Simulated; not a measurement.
# Sb: a listed cell, distorted in several ways, part 2 of 2

How do energy, forces, pressure and gap of Sb change under further strains and shifts, swapped elements, distortions that keep the symmetry? Each case is one self-consistent run.

DFT PBE, scalar-relativistic, plane waves, PAW. Earlier steps stand in the parts before.

### Step 6. One element swapped, cell strained: Sb → P, first probe

Against the listed cell: P takes all sites of Sb, and lengths are scaled by 0.862 as a first guess of the size; strain xx, yy, zz, yz, xz, xy = +0.3, -0.3, +0.9, +0.0, -1.0, +0.0 %; atoms moved by 0.06 Å root mean square, at most 0.06 Å.

input.yaml

```yaml
crystal:
  lattice:
    - [2.6996369908, 0.0, -0.0269110618]
    - [0.0, 3.7348572561, 0.0]
    - [-0.0716187503, 0.0, 3.8325821714]
  atoms:
    - { symbol: P, position: [1.0042571949, 0.75, 0.7668382306] }
    - { symbol: P, position: [-0.0042571949, 0.25, 0.2331617694] }
basis:
  ecutwfc: 420
kpoints:
  mp_grid: { grid: [6, 6, 6] }
hamiltonian:
  xc: pbe
scf:
  occupations: { method: gaussian, width: 0.1 }
output:
  forces: true
  stress: true
  eigenvalues: true
```

Started as:

```
$ dft run input.yaml --threads 1 --pin off --max-ram 1331MiB --backend cpu --events-out ev --progress --plain --runs-dir out
```

Log, shortened:

```text
[...]
SCF converged after 6 iterations
Free energy (F): -1510.567006 eV
[...]
E sigma→0 (E₀):  -1510.562961 eV
Entropy (-TS):   -0.008090 eV (-4.045 meV/atom)
Fermi energy:    7.139304 eV
[...]
--- Forces (eV/Å), atoms counted from 1 ---
  atom   1  P     -0.08638663     0.00000000     0.53599838
  atom   2  P      0.08638663     0.00000000    -0.53599838
[...]
--- Stress (GPa, compression-positive) ---
      -16.182520       0.000000       1.668525
        0.000000     -14.768581       0.000000
        1.668525       0.000000     -15.447788
  P = ⅓ Tr σ = -15.4663 GPa (-154.663 kbar)
--- Band table (eV; the first three rows and the last of 80) ---
  k-point 0: bands = ["-6.8985", "-0.6141", "2.9787", "3.2210", "9.2749", "10.5009", "10.7703", "11.2512", "13.9448"]
[...]
```

It took 1.1 s on 1 thread of an x86-64 CPU, shared host; peak memory 0.36 GiB.

### Step 7. One element swapped, cell strained: Sb → P

input.yaml, as its differences from that of step 6:

```diff
@@ -11,3 +11,3 @@
 kpoints:
-  mp_grid: { grid: [6, 6, 6] }
+  mp_grid: { grid: [16, 12, 12] }
 hamiltonian:
@@ -20 +20,5 @@
   eigenvalues: true
+  write_density: true
+  write_potential: true
+  elf: true
+  volumetric_format: npy
```

Started as:

```
$ dft run input.yaml --threads 1 --pin off --max-ram 1331MiB --backend cpu --events-out ev --progress --plain --runs-dir out
```

Log, shortened:

```text
Warning: RAYON_NUM_THREADS=1 ignored (pool sized by the plan → 1); use --threads N
[...]
[... 1 set-up line as earlier in the session ...]
Pseudopotential: P, paw, valence charge 5, recommended cutoff 420 eV (normal), P.paw
[... 1 set-up line as earlier in the session ...]
[...]
Crystal: 2 atoms, lattice volume = 38.636 Å³
Basis set: ecut = 420 eV, 751 PW (Γ), exchange–correlation on 40×50×54 points (8 copies of the dense FFT grid, shifted against one another)
Bands: 9, of which v1, the nominal top of the filled ones, is band 5 counted from 1 (4 counted from 0)
[... 1 set-up line as earlier in the session ...]
Space group: P21/m (ITA 11), of the structure as read, at distance tolerance 3.4e-5 Å
k-points: 686 of 2304
[...]
SCF iter   1: F=—  HF=-1510.580944 eV  |F-HF|=—  |Δ(HF+E_count)|=         —  Δρ=1.99e-3  dr2=1.59e-3  ethr=1.77e-3  ⟨swp⟩=7.0  Hψ=52471  notcnv=0
[...]
SCF iter   7: F=-1510.580848 eV  HF=-1510.580848 eV  |F-HF|=1.14e-8  |Δ(HF+E_count)|=   7.70e-8  Δρ=4.98e-6  dr2=1.57e-8  ethr=1.00e-9  ⟨swp⟩=11.7  Hψ=48806  notcnv=0
[...]
SCF converged after 7 iterations
Free energy (F): -1510.580848 eV
[...]
E sigma→0 (E₀):  -1510.579041 eV
Entropy (-TS):   -0.003614 eV (-1.807 meV/atom)
Fermi energy:    7.008542 eV
[...]
--- Forces (eV/Å), atoms counted from 1 ---
  atom   1  P     -0.07725497     0.00000000     0.53678110
  atom   2  P      0.07725497     0.00000000    -0.53678110
[...]
--- Stress (GPa, compression-positive) ---
      -15.121726       0.000000       1.531281
        0.000000     -15.571229       0.000000
        1.531282       0.000000     -16.408975
  P = ⅓ Tr σ = -15.7006 GPa (-157.006 kbar)
--- Band table (eV; the first three rows and the last of 686) ---
  k-point 0: bands = ["-6.8972", "-0.6084", "2.9738", "3.2183", "9.2747", "10.5073", "10.7684", "11.2454", "13.9538"]
[...]
```

Run time: 11 s. Hardware: 1 thread of an x86-64 CPU, shared host; peak memory 0.54 GiB.

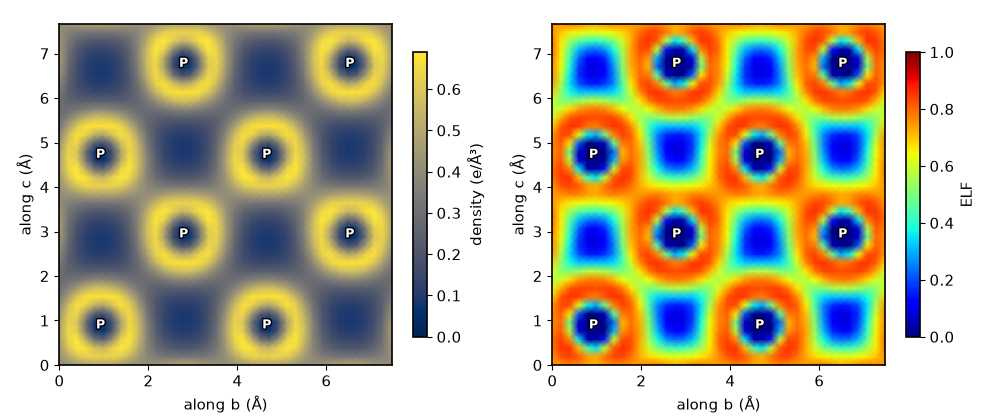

Density (left) and ELF (right) in a lattice plane of the grid's cell (edges 3.73 and 3.83 Å, at 0.004 of the third edge), which holds P. Only atoms in the plane are labelled. Both are smooth fields of the valence electrons: close to the nuclei they are not physical.

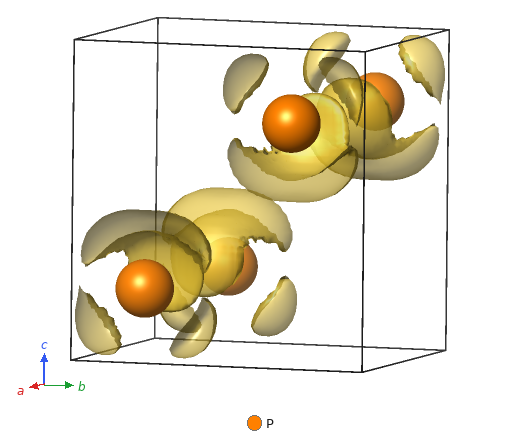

Surface of ELF = 0.81, drawn in one cell.

Maxima of ELF outside the ion cores: 0.87 in the shell around P, 0.8 Å from P.

### Step 8. A distortion that keeps the symmetry

What differs from the listed cell: strain xx, yy, zz, yz, xz, xy = +6.6, +2.5, +3.8, +0.0, +6.0, +0.0 %; atoms moved by 0.06 Å root mean square, at most 0.06 Å.

input.yaml

```yaml
crystal:
  lattice:
    - [3.3272940192, 0.0, 0.18734412]
    - [0.0, 4.4563798507, 0.0]
    - [0.2228825177, 0.0, 4.5727018168]
  atoms:
    - { symbol: Sb, position: [0.9899580174, 0.75, 0.772426655] }
    - { symbol: Sb, position: [0.0100419826, 0.25, 0.227573345] }
basis:
  ecutwfc: 420
kpoints:
  mp_grid: { grid: [14, 10, 10] }
hamiltonian:
  xc: pbe
scf:
  occupations: { method: gaussian, width: 0.1 }
output:
  forces: true
  stress: true
  eigenvalues: true
```

Started as:

```
$ dft run input.yaml --threads 1 --pin off --max-ram 1331MiB --backend cpu --events-out ev --progress --plain --runs-dir out
```

Log, shortened:

```text
Warning: RAYON_NUM_THREADS=1 ignored (pool sized by the plan → 1); use --threads N
[...]
[... 3 set-up lines as earlier in the session ...]
[...]
Crystal: 2 atoms, lattice volume = 67.617 Å³
Basis set: ecut = 420 eV, 1329 PW (Γ), exchange–correlation on 48×60×64 points (8 copies of the dense FFT grid, shifted against one another)
Bands: 19, of which v1, the nominal top of the filled ones, is band 15 counted from 1 (14 counted from 0)
[... 2 set-up lines as earlier in the session ...]
k-points: 432 of 1400
[...]
SCF iter   1: F=—  HF=-12968.727888 eV  |F-HF|=—  |Δ(HF+E_count)|=         —  Δρ=8.53e-4  dr2=3.79e-4  ethr=1.77e-3  ⟨swp⟩=6.0  Hψ=41271  notcnv=0
[...]
SCF iter   6: F=-12968.726395 eV  HF=-12968.726395 eV  |F-HF|=3.59e-9  |Δ(HF+E_count)|=   2.92e-7  Δρ=8.14e-6  dr2=3.89e-8  ethr=3.33e-10  ⟨swp⟩=6.9  Hψ=38561  notcnv=0
[...]
SCF converged after 6 iterations
Free energy (F): -12968.726395 eV
[...]
E sigma→0 (E₀):  -12968.723162 eV
Entropy (-TS):   -0.006466 eV (-3.233 meV/atom)
Fermi energy:    8.168453 eV
[...]
--- Forces (eV/Å), atoms counted from 1 ---
  atom   1  Sb     0.08356153     0.00000000     0.21177905
  atom   2  Sb    -0.08356153    -0.00000000    -0.21177905
[...]
--- Stress (GPa, compression-positive) ---
       -5.906776       0.000000      -1.250175
        0.000000      -3.253465      -0.000000
       -1.250175      -0.000000      -3.158799
  P = ⅓ Tr σ = -4.1063 GPa (-41.063 kbar)
--- Band table (eV; the first three rows and the last of 432) ---
  k-point 0: bands = ["-20.8920", "-20.8617", "-20.8312", "-20.8051", "-20.7941", "-20.7798", "-20.7614", "-20.7607", "-20.7523", "-20.6946", "-3.3808", "1.1137", "5.1832", "5.2831", "10.2796", "10.5762", "11.4801", "12.0546", "13.5606"]
[...]
```

It took 13 s on 1 thread of an x86-64 CPU, shared host; peak memory 0.71 GiB.

### Step 9. A change within the space group

The change: strain xx, yy, zz, yz, xz, xy = -2.3, -4.0, +5.8, +0.0, +2.0, +0.0 %; atoms moved by 0.03 Å root mean square, at most 0.03 Å.

input.yaml

```yaml
crystal:
  lattice:
    - [3.0494314653, 0.0, 0.0634159846]
    - [0.0, 4.1720521735, 0.0]
    - [0.0514772977, 0.0, 4.6611738131]
  atoms:
    - { symbol: Sb, position: [0.995980254, 0.75, 0.7545109347] }
    - { symbol: Sb, position: [0.004019746, 0.25, 0.2454890653] }
basis:
  ecutwfc: 420
kpoints:
  mp_grid: { grid: [14, 10, 10] }
hamiltonian:
  xc: pbe
scf:
  occupations: { method: gaussian, width: 0.1 }
output:
  forces: true
  stress: true
  eigenvalues: true
```

Started as:

```
$ dft run input.yaml --threads 1 --pin off --max-ram 1331MiB --backend cpu --events-out ev --progress --plain --runs-dir out
```

Log, shortened:

```text
Warning: RAYON_NUM_THREADS=1 ignored (pool sized by the plan → 1); use --threads N
[...]
[... 3 set-up lines as earlier in the session ...]
[...]
Crystal: 2 atoms, lattice volume = 59.288 Å³
Basis set: ecut = 420 eV, 1163 PW (Γ), exchange–correlation on 48×60×64 points (8 copies of the dense FFT grid, shifted against one another)
Bands: 19, of which v1, the nominal top of the filled ones, is band 15 counted from 1 (14 counted from 0)
[... 1 set-up line as earlier in the session ...]
Space group: P21/m (ITA 11), of the structure as read, at distance tolerance 3.9e-5 Å
k-points: 432 of 1400
[...]
SCF iter   1: F=—  HF=-12968.846269 eV  |F-HF|=—  |Δ(HF+E_count)|=         —  Δρ=1.03e-3  dr2=5.08e-4  ethr=1.77e-3  ⟨swp⟩=5.9  Hψ=40770  notcnv=0
[...]
SCF iter   6: F=-12968.845009 eV  HF=-12968.845009 eV  |F-HF|=3.34e-8  |Δ(HF+E_count)|=   6.27e-7  Δρ=8.67e-6  dr2=3.65e-8  ethr=3.33e-10  ⟨swp⟩=4.6  Hψ=40161  notcnv=0
[...]
SCF converged after 6 iterations
Free energy (F): -12968.845009 eV
[...]
E sigma→0 (E₀):  -12968.842603 eV
Entropy (-TS):   -0.004812 eV (-2.406 meV/atom)
Fermi energy:    10.019347 eV
[...]
--- Forces (eV/Å), atoms counted from 1 ---
  atom   1  Sb     0.01946388     0.00000000    -0.03339064
  atom   2  Sb    -0.01946388    -0.00000000     0.03339064
[...]
--- Stress (GPa, compression-positive) ---
        2.818497       0.000000      -0.455714
        0.000000       1.000432       0.000000
       -0.455715       0.000000      -1.753843
  P = ⅓ Tr σ = 0.6884 GPa (6.884 kbar)
--- Band table (eV; the first three rows and the last of 432) ---
  k-point 0: bands = ["-19.1491", "-19.1265", "-19.0730", "-19.0576", "-19.0022", "-18.9868", "-18.9692", "-18.9617", "-18.9553", "-18.9019", "-2.3586", "2.3869", "5.9138", "7.1558", "12.3226", "12.9630", "13.4648", "13.8166", "17.1572"]
[...]
```

It took 11 s on 1 thread of an x86-64 CPU, shared host; peak memory 0.68 GiB.

### Step 10. Summary of results

This closing draws on all 2 parts.

```
step                                        case  energy (meV/atom)  pressure (GPa)  largest force (eV/Å)  gap on the mesh (eV)
   2             a change within the space group               +0.0            -4.3                  0.16                  0.00
   4        a distortion that keeps the symmetry              -29.6             6.2                  0.06                  0.00
   7  one element swapped, cell strained: Sb → P                n/a           -15.7                  0.54                  0.00
   8        a distortion that keeps the symmetry               -8.6            -4.1                  0.23                  0.00
   9             a change within the space group              -68.3             0.7                  0.04                  0.00
```

Energies are counted from step 2, with the smearing taken to zero. Other atoms or functionals have another zero of energy (n/a). A gap of 0.00 means none on the mesh at this level.

What this shows: Among the distorted cells of the listed formula and level the largest force, 0.23 eV/Å, comes in step 8, shared by 2 atoms. The pressure is 6.2 GPa in the smallest cell and -4.3 GPa in the largest; between them shape and moved atoms count too. The distorted cells of the listed formula and level show no gap on the mesh. The runs treat Sb without spin-orbit coupling.
